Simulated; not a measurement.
**MnNiB₃: geometry relaxation (part 1 of 3)**

- system: MnNiB₃ (5 atoms in the cell)
- method: DFT PBE, scalar-relativistic, plane waves, PAW, spin-polarised

The structure was made by a generator, so it may or may not be a known phase.

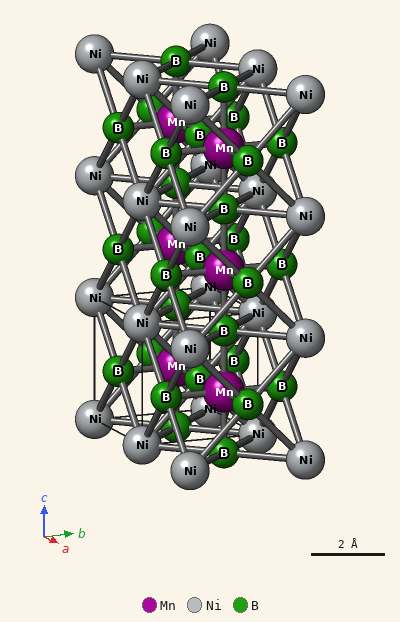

*The structure as given in the input (ball-and-stick view of the cell of the calculation, repeated 2 × 1 × 3, seen slightly off an axis). An atom can appear more than once, as a periodic image.*

### Results in brief

```csv
quantity,value
outcome,converged
space group (tolerance 0.01 Å),Pm-3m (221)
electrons treated,42
free energy,−10201.1700 eV
Fermi energy,11.439 eV
gap on the k-point mesh,none (metallic)
net moment of the cell,0.00 μB
integrated absolute moment,0.00 μB
pressure,0.07 GPa
final volume,51.47 Å³
largest force (length of the vector) at the end,under 0.001 eV/Å
final cell,"a = 3.720 Å, b = 3.720 Å, c = 3.720 Å, α = 90.00°, β = 90.00°, γ = 90.00°"
hardware,"1 thread of Intel Xeon @ 2.50GHz (Skylake/Cascade Lake), 189 GiB of memory available, shared host"
wall time,1.8 min
peak memory,0.39 GiB
```

### Remarks

The electronic state found may not be the lowest one. Notes on the run: a screening estimate came out negative during mixing; some starting moments were not kept.

### Input file
```yaml
crystal:
  lattice:
    - [3.45991274, 0.0, 0.0]
    - [0.0, 3.45991274, 0.0]
    - [0.0, 0.0, 3.45991274]
  atoms:
    - { symbol: Mn, position: [0.5, 0.5, 0.5], spin: 4.0 }
    - { symbol: Ni, position: [0.0, 0.0, 0.0], spin: 2.0 }
    - { symbol: B, position: [0.0, 0.5, 0.5] }
    - { symbol: B, position: [0.5, 0.5, 0.0] }
    - { symbol: B, position: [0.5, 0.0, 0.5] }
basis:
  ecutwfc: 420
kpoints:
  mp_grid: { grid: [6, 6, 6] }
hamiltonian:
  xc: pbe
scf:
  occupations: { method: gaussian, width: 0.1 }
  lower_state_search: "off"
output:
  forces: true
  stress: true
  eigenvalues: true
  populations: true
magnetization:
  spin_polarized: true
relax:
  adjacent_minimum: "off"
  f_tol: 0.04
  max_steps: 70
  cell: { stress_tol: 0.4 }
```

Run as:
```bash
dft run input.yaml --threads 1 --pin off --max-ram 2560MiB --backend cpu --events-out ev --progress --plain --runs-dir out
```

### What the program printed
```
Engine: dft, x86_64-unknown-linux-gnu
Pseudopotentials: kind: paw
Pseudopotential: Mn, paw, valence charge 15, recommended cutoff 420 eV (normal), Mn.paw
Pseudopotential: Ni, paw, valence charge 18, recommended cutoff 420 eV (normal), Ni.paw
Pseudopotential: B, paw, valence charge 3, recommended cutoff 420 eV (normal), B.paw
Functional definition: PBE
  parameter kappa = 0.804
  parameter beta = 0.06672455060314922
  exchange = pbe_x(kappa = kappa, mu = beta*pi^2/3)
  correlation = pbe_c(beta = beta)
Crystal: 5 atoms, lattice volume = 41.419 Å³
Basis set: ecut = 420 eV, 799 PW (Γ), exchange–correlation on 48×48×48 points (8 copies of the dense FFT grid, shifted against one another)
Bands: 29, of which v1, the nominal top of the filled ones, is band 21 counted from 1 (20 counted from 0)
Symmetry: 48 space group operations
Space group: Pm-3m (ITA 221), of the structure as read, at distance tolerance 3.5e-5 Å
Magnetic group: BNS 221.92 (UNI 1594), of the structure as read, at distance tolerance 3.5e-5 Å
k-points: 20 of 216
Non-local potential: Mn, projectors of the file, l = 0: 3, l = 1: 2, l = 2: 3, l = 3: 1
Non-local potential: Ni, projectors of the file, l = 0: 3, l = 1: 2, l = 2: 3, l = 3: 1
Non-local potential: B, projectors of the file, l = 0: 2, l = 1: 2, l = 2: 1
PAW form: soft (Blöchl's): semilocal exchange-correlation on the pseudo side does not see the compensation charge
PAW one-centre angular grid: Mn, 590 points (default); XC on 64 Gauss nodes
PAW one-centre angular grid: Ni, 590 points (default); XC on 64 Gauss nodes
PAW one-centre angular grid: B, 110 points (default); XC on 64 Gauss nodes
Initial density: superposition of atomic densities (chi_scale 0.1, normalization cell)
Starting moments: Σ|m| = 6 μB on 2 of 5 sites
Initial wavefunctions: pseudopotential atomic-orbital guess
Functional: x = pbe(κ = 0.804, μ = 0.2195149727645171), c = pbe(β = 0.06672455060314922)
SCF iter   1: F=—  HF=-10200.220799 eV  |F-HF|=—  |Δ(HF+E_count)|=         —  Δρ=2.22e-1 (↑1.28e-1 ↓2.22e-1)  dr2=2.69e1  dr2_m=8.61e0  M=2.492 μB ∫|m|=3.171 μB  β_m=0.30  ethr=3.10e-3  ⟨swp⟩=5.1  Hψ=4198  notcnv=0
preconditioner: auto → Kerker (q_TF=auto, 2.735 Å⁻¹)  [metal: Δε(μ)=0.044 eV  Ē_g=8.504 eV  σ=0.100 eV  W_gap=0.24  n_scr=18 (ndim 8)  ℏωp=29.4 eV  f_vac=0.000  D(μ)=3.33/eV (n_scr^D=32)]
spin=Collinear: Kerker preconditioning applied to the charge; magnetization (m = ρ↑ − ρ↓) channel mixes plain (no charge-response kernel on spin).
SCF iter   2: F=—  HF=-10199.575769 eV  |F-HF|=—  |Δ(HF+E_count)|=   6.45e-1  Δρ=2.41e-1 (↑1.85e-1 ↓2.41e-1)  dr2=1.43e1  dr2_m=1.17e1  M=1.644 μB ∫|m|=2.271 μB  β_m=0.30  ethr=3.10e-3  ⟨swp⟩=3.0  Hψ=2642  notcnv=0  defer=80
Mixer restart at iter 2: flushing history
spin-set hold released at iteration 2 (the charge has settled, or the pull on large starting moments outlasts its swing): the magnetisation degrees of freedom join the quasi-Newton model from the next iteration; the mixer history was flushed
SCF iter   3: F=—  HF=-10200.140054 eV  |F-HF|=—  |Δ(HF+E_count)|=   5.64e-1  Δρ=1.78e-1 (↑1.16e-1 ↓1.78e-1)  dr2=2.05e1  dr2_m=4.78e0  M=2.205 μB ∫|m|=2.774 μB  β_m=0.30  ethr=3.10e-3  ⟨swp⟩=3.3  Hψ=2805  notcnv=0  defer=95
SCF iter   4: F=—  HF=-10199.458289 eV  |F-HF|=—  |Δ(HF+E_count)|=   6.82e-1  Δρ=1.54e-1 (↑1.15e-1 ↓1.54e-1)  dr2=5.43e0  dr2_m=4.87e0  M=1.503 μB ∫|m|=1.942 μB  β_m=0.12  ethr=3.10e-3  ⟨swp⟩=2.8  Hψ=2564  notcnv=0  defer=85
SCF iter   5: F=—  HF=-10199.354606 eV  |F-HF|=—  |Δ(HF+E_count)|=   1.04e-1  Δρ=9.39e-2 (↑8.61e-2 ↓9.39e-2)  dr2=9.46e-1  dr2_m=2.73e0  M=1.454 μB ∫|m|=1.842 μB  β_m=0.32  ethr=3.10e-3  ⟨swp⟩=2.0  Hψ=1853  notcnv=0  defer=98
SCF iter   6: F=—  HF=-10199.715473 eV  |F-HF|=—  |Δ(HF+E_count)|=   3.61e-1  Δρ=3.72e-2 (↑2.44e-2 ↓3.72e-2)  dr2=1.60e-1  dr2_m=3.27e-1  M=0.812 μB ∫|m|=0.978 μB  β_m=0.31  ethr=2.25e-3  ⟨swp⟩=2.4  Hψ=1854  notcnv=0  defer=98
SCF iter   7: F=—  HF=-10199.776090 eV  |F-HF|=—  |Δ(HF+E_count)|=   6.06e-2  Δρ=2.93e-2 (↑1.05e-2 ↓2.93e-2)  dr2=3.35e-1  dr2_m=1.26e-1  M=0.561 μB ∫|m|=0.648 μB  β_m=0.65  ethr=3.82e-4  ⟨swp⟩=2.5  Hψ=1914  notcnv=0  defer=98
SCF iter   8: F=—  HF=-10199.785689 eV  |F-HF|=—  |Δ(HF+E_count)|=   9.60e-3  Δρ=2.04e-2 (↑7.74e-3 ↓2.04e-2)  dr2=9.26e-2  dr2_m=6.37e-2  M=0.554 μB ∫|m|=0.616 μB  β_m=0.56  ethr=3.82e-4  ⟨swp⟩=2.0  Hψ=1683  notcnv=0  defer=98
SCF iter   9: F=—  HF=-10199.782358 eV  |F-HF|=—  |Δ(HF+E_count)|=   3.33e-3  Δρ=1.11e-2 (↑1.11e-2 ↓4.33e-3)  dr2=1.47e-2  dr2_m=2.15e-2  M=0.526 μB ∫|m|=0.571 μB  β_m=0.78  ethr=2.21e-4  ⟨swp⟩=2.0  Hψ=1694  notcnv=0  defer=100
SCF iter  10: F=—  HF=-10199.788811 eV  |F-HF|=—  |Δ(HF+E_count)|=   6.45e-3  Δρ=6.45e-3 (↑6.45e-3 ↓4.99e-3)  dr2=8.80e-3  dr2_m=1.02e-2  M=0.439 μB ∫|m|=0.475 μB  β_m=0.89  ethr=3.51e-5  ⟨swp⟩=1.7  Hψ=1394  notcnv=0  defer=100
SCF iter  11: F=—  HF=-10199.793796 eV  |F-HF|=—  |Δ(HF+E_count)|=   4.98e-3  Δρ=5.09e-3 (↑8.73e-4 ↓5.09e-3)  dr2=9.19e-3  dr2_m=2.50e-3  M=0.275 μB ∫|m|=0.312 μB  β_m=0.94  ethr=2.10e-5  ⟨swp⟩=2.0  Hψ=1734  notcnv=0  defer=100
SCF iter  12: F=—  HF=-10199.793961 eV  |F-HF|=—  |Δ(HF+E_count)|=   1.64e-4  Δρ=2.32e-3 (↑1.68e-3 ↓2.32e-3)  dr2=2.01e-4  dr2_m=1.50e-3  M=0.244 μB ∫|m|=0.273 μB  β_m=0.97  ethr=2.10e-5  ⟨swp⟩=1.5  Hψ=1184  notcnv=0  defer=100
SCF iter  13: F=—  HF=-10199.795141 eV  |F-HF|=—  |Δ(HF+E_count)|=   1.18e-3  Δρ=1.56e-3 (↑1.56e-3 ↓5.45e-4)  dr2=6.04e-4  dr2_m=4.05e-4  M=0.151 μB ∫|m|=0.168 μB  β_m=0.51  ethr=4.78e-7  ⟨swp⟩=2.4  Hψ=1953  notcnv=0  defer=100
SCF iter  14: F=—  HF=-10199.795692 eV  |F-HF|=—  |Δ(HF+E_count)|=   5.51e-4  Δρ=8.08e-4 (↑8.08e-4 ↓4.28e-4)  dr2=3.16e-4  dr2_m=9.81e-5  M=0.055 μB ∫|m|=0.064 μB  β_m=0.20  ethr=4.78e-7  ⟨swp⟩=2.2  Hψ=2078  notcnv=0  defer=98
SCF iter  15: F=—  HF=-10199.795653 eV  |F-HF|=—  |Δ(HF+E_count)|=   3.91e-5  Δρ=7.38e-4 (↑7.38e-4 ↓4.97e-4)  dr2=1.92e-4  dr2_m=7.86e-5  M=-0.067 μB ∫|m|=0.074 μB  β_m=0.82  ethr=4.78e-7  ⟨swp⟩=2.5  Hψ=2026  notcnv=0  defer=98
SCF iter  16: F=—  HF=-10199.795418 eV  |F-HF|=—  |Δ(HF+E_count)|=   2.35e-4  Δρ=1.79e-3 (↑1.79e-3 ↓2.91e-4)  dr2=1.46e-3  dr2_m=2.56e-4  M=-0.126 μB ∫|m|=0.140 μB  β_m=0.91  ethr=4.58e-7  ⟨swp⟩=2.0  Hψ=1937  notcnv=0  defer=98  recentre
SCF iter  17: F=—  HF=-10199.795726 eV  |F-HF|=—  |Δ(HF+E_count)|=   3.08e-4  Δρ=3.98e-4 (↑3.98e-4 ↓1.66e-4)  dr2=2.69e-5  dr2_m=2.81e-5  M=-0.040 μB ∫|m|=0.045 μB  β_m=0.96  ethr=4.58e-7  ⟨swp⟩=2.2  Hψ=1918  notcnv=0  defer=98
SCF iter  18: F=—  HF=-10199.795897 eV  |F-HF|=—  |Δ(HF+E_count)|=   1.71e-4  Δρ=6.65e-5 (↑6.65e-5 ↓2.09e-5)  dr2=2.87e-6  dr2_m=3.23e-7  M=0.004 μB ∫|m|=0.004 μB  β_m=0.98  ethr=6.40e-8  ⟨swp⟩=2.5  Hψ=2054  notcnv=0  defer=98
SCF iter  19: F=—  HF=-10199.795898 eV  |F-HF|=—  |Δ(HF+E_count)|=   2.88e-7  Δρ=2.46e-5 (↑2.46e-5 ↓2.38e-5)  dr2=7.19e-7  dr2_m=1.09e-8  M=0.000 μB ∫|m|=0.000 μB  β_m=0.93  ethr=6.83e-9  ⟨swp⟩=2.0  Hψ=1463  notcnv=0  defer=98
iter 20 did not close the SCF: its close was put off for a magnetic moment that had not settled (scf_convergence_deferred on its scf_iter line)
SCF iter  20: F=-10199.795898 eV  HF=-10199.795898 eV  |F-HF|=3.18e-8  |Δ(HF+E_count)|=   5.67e-8  Δρ=5.28e-6 (↑5.07e-6 ↓5.28e-6)  dr2=3.82e-8  dr2_m=1.56e-10  M=-0.000 μB ∫|m|=0.000 μB  β_m=0.96  ethr=2.38e-10  ⟨swp⟩=8.3  Hψ=5265  notcnv=0
SCF iter  21: F=-10199.795898 eV  HF=-10199.795898 eV  |F-HF|=2.40e-9  |Δ(HF+E_count)|=   4.65e-9  Δρ=1.53e-6 (↑1.53e-6 ↓1.29e-6)  dr2=2.62e-9  dr2_m=1.61e-11  M=-0.000 μB ∫|m|=0.000 μB  ethr=9.11e-11  ⟨swp⟩=2.2  Hψ=3356  notcnv=0
WARN: the starting moments were not kept: the SCF closed with an absolute magnetisation of 2.7e-5 μB, where they sum to 6 μB in size (2 sites). That is at most 0.1 of that sum. Measured as dr2_m measures the in/out step, that magnetisation stands 1.2e-9 eV from none, at or under the dr2_threshold of 1.0e-7 eV: it is no larger than a step whose dr2_m would equal this threshold. The system may hold no moment; this SCF shows only that its start led to no more than that. To try another start: raise the starting moments (crystal.atoms[].spin, magnetization.per_species, magnetization.initial_magnetization, or on a non-collinear deck that types none of these the spinor_matrix: blocks that start its atoms; where the total moment is fixed, keep their sum and leave initial_magnetization as it is; typed ones take the place of any that the run laid by itself, positive ones on a crystal's lanthanoids without a Hubbard term where scf.initial_density.shell_occupations: [] is typed) or, if the notice of its spin-set hold's release reads "site moments contracting" or "site moments show no strong build", lengthen the hold (scf.mixing.spin_hold: { on: { confirm: 4 } }). Each may lead to a state that holds a moment. A second SCF, from the converged charge density, with the starting moments and any scf.initial_density.shell_occupations laid on it anew, would have followed, and was not run: the deck does not ask for one (magnetization.retry_lost_moments is false, the default). To let it run, set magnetization.retry_lost_moments: true and run the deck again, where that key's refused combinations let it; where memory then withholds it, that run's warning says so.
SCF 1 converged in 21 iterations: F = -10199.795898 eV  dr2 = 2.62e-9
  greatest PAW one-centre occupation: 1.002 electrons in one spin orbital (limit 2), on the Mn atom at site 0 (counted from 0), in its partial waves of l = 1
relax step   1: F+E_penalty+E_count = -10199.79589768 eV  Δ(F+E_penalty+E_count) = +0.000e0 eV  max|allowed force component| = 8.378e-29 eV/Å  Δτ_max = 0.0000 Å  P = +52.206 GPa  Ω = 41.419 Å³  (21 SCF iters, dr2 threshold 1.00e-7 eV, accepted)
Crystal: 5 atoms, lattice volume = 45.270 Å³
Basis set: ecut = 420 eV, 895 PW (Γ), exchange–correlation on 48×48×48 points (8 copies of the dense FFT grid, shifted against one another)
Initial density: handed on by an earlier stage of this run
Starting moments: Σ|m| = 6 μB on 2 of 5 sites; this step starts from the density that it was given
Initial wavefunctions: those handed on with the density
```
